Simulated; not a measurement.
# SnSeS: Seebeck coefficient, conductivity and power factor with electrons

SnSeS (space group P3m1, No. 156), with a = 3.734 Å and c = 6.108 Å, at 300 K. Bands from the unnamed code (LDA, 18 × 18 × 10 k-points) were interpolated to a fine mesh. The Boltzmann equation is solved for rigid bands with a constant relaxation time τ. The cell was relaxed with PBEsol.

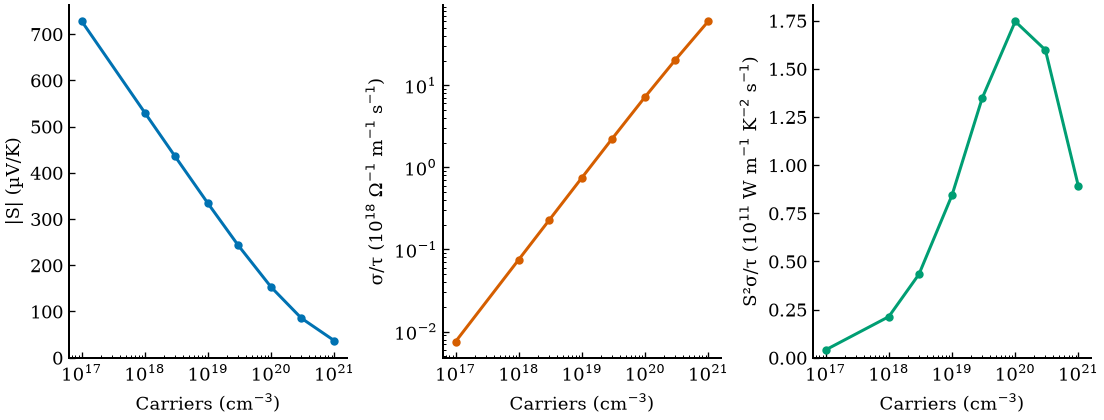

More electrons conduct better but lower |S|; S²σ weighs the two. Of the dopings shown, 10²⁰ cm⁻³ gives the largest S²σ/τ, 1.75 × 10¹¹ W m⁻¹ K⁻² s⁻¹, with |S| = 152 µV/K. To turn this into a power factor one needs τ, which these bands don't give: with τ = 10 fs it would be 17 µW cm⁻¹ K⁻². Dopants may not dissolve in such amounts. Spin–orbit coupling is left out. Whether SnSeS takes this structure at room conditions isn't tested here.

Values given without a source come from calculations.

Measured cost of this study's runs, whether or not they are used above (unnamed code, LDA, SnSeS, 3 atoms, k-mesh 9×9×4, cutoff 420 eV), all on 2 threads of Intel Xeon Platinum 8488C (Sapphire Rapids), shared host:

| run | dense mesh | runs | wall time |
| --- | --- | --- | --- |
| SCF | – | 2 | 2.6 to 2.8 s each |
| SCF, dense-mesh levels and bands, from a saved state | 18×18×10 | 1 | 18 s |
| SCF and states at listed k-points, from a saved state | – | 3 | 3.9 to 13 s each |
